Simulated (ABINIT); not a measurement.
A series of runs on WO3 (Pm-3m).

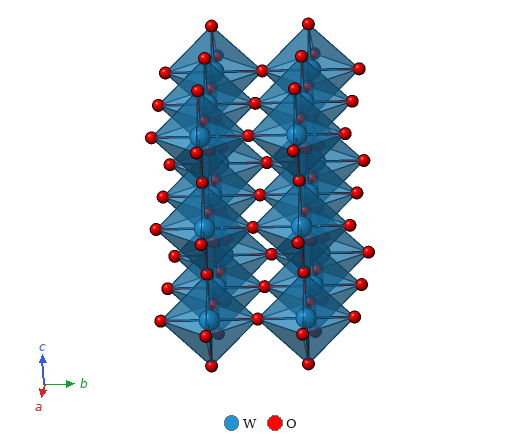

The structure (tungsten blue, oxygen red). 2×1×2 cells are drawn. Some periodic images of atoms are drawn too.

```xyz
4
Lattice="3.8062 0.0000 0.0000 0.0000 3.8062 0.0000 0.0000 0.0000 3.8062" Properties=species:S:1:pos:R:3 pbc="T T T"
W     0.0000    0.0000    0.0000
O     0.0000    0.0000    1.9031
O     0.0000    1.9031    0.0000
O     1.9031    0.0000    0.0000
```

The cell and positions are those that the Materials Project relaxed with its own functionals (PBE, PBE+U or r2SCAN), kept fixed. Spin-orbit coupling is left out unless a run names it.

One G0W0 run on LDA (4×4×4 mesh, 205 bands, screening to 179.6 eV, Godby-Needs plasmon pole) corrected all points of the mesh. The rows give the highest filled level at some of them and its correction, each set counted from its own valence top. Program: ABINIT 10.8.3.

```
              k point  LDA level (eV)  correction (eV)
(0.500, 0.000, 0.000)          -1.083           -0.075
(0.250, 0.250, 0.250)          -0.623           -0.038
(0.500, 0.250, 0.250)         -0.4683           -0.034
(0.500, 0.500, 0.500)               0            0.000
```

Fit the values against the LDA level by a straight line and predict the withheld point, (0.250, 0.250, 0.000) (LDA level = -0.7499). How good is the prediction?

Least squares: the means are x = -0.5435 and y = -0.037 eV; Σ(x − x̄)(y − ȳ) = 0.04114 and Σ(x − x̄)² = 0.598, so the slope is 0.06879.

correction: 0.001 +0.0688 x eV, with an r.m.s. residual of 0.003 eV. It predicts -0.051 eV; the run gave -0.051 eV, a miss of +0.000 eV, 0 % of the range of the series. The prediction is good.

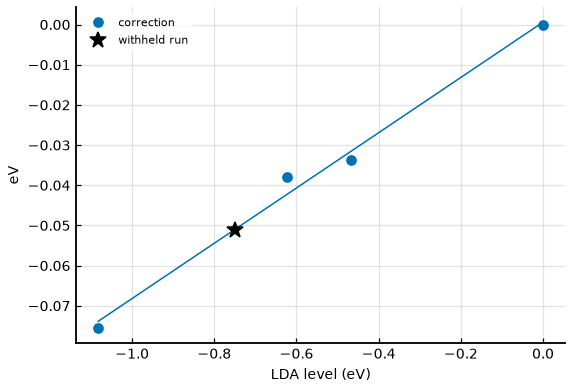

The fit and the withheld run.

A rigid shift has slope zero. Here the highest filled band is stretched by 6.9 %, and over these points the correction spans 0.08 eV.

Limits: not at the basis limit; no spin-orbit coupling; coarse k mesh.

Measured cost of this study's runs, whether or not they are used above (ABINIT, LDA, WO3, 4 atoms, cutoff 36 Ha), all on 4 MPI ranks of Arm Neoverse V2, shared host:

| run | k-mesh | bands | screening cutoff | frequencies | wall time |
| --- | --- | --- | --- | --- | --- |
| SCF | 6×6×6 | – | – | – | 18 s |
| states at fixed density | 4×4×4 | 213 | – | – | 2 min |
| screening | 4×4×4 | 205 | 6.6 Ha | plasmon pole | 1.9 min |
| G0W0 self-energy | 4×4×4 | 205 | 6.6 Ha | plasmon pole | 14 min |

Each time is that of one step. Some steps read the files of earlier runs, which need not all be listed here.

[Paths, hosts, dates, memory and timing lines, banners, echoed tables and standing remarks are left out of the program output.]

[Logs are printed without paths, hosts, clocks, repeated set-up lines and the standing remarks that a program may print on its own settings, such as how far it seeks lower states.]

[Runs of the session that timed out or met a known fault of the program may be left out.]

[Hosts, paths, dates, database ids (printed as entryN), source tags and the programs' standing remarks are cut or masked in the printed files.]

[G0W0 gaps are taken among the corrected bands and points alone; a level outside them can change the order at an edge.]

[Where the unnamed code stands beside ABINIT at settings called matched, ABINIT's density can come from a denser mesh and the files from another edition; pairs whose starting gaps differed by over 0.03 eV were left out, so agreement reads better than it is.]
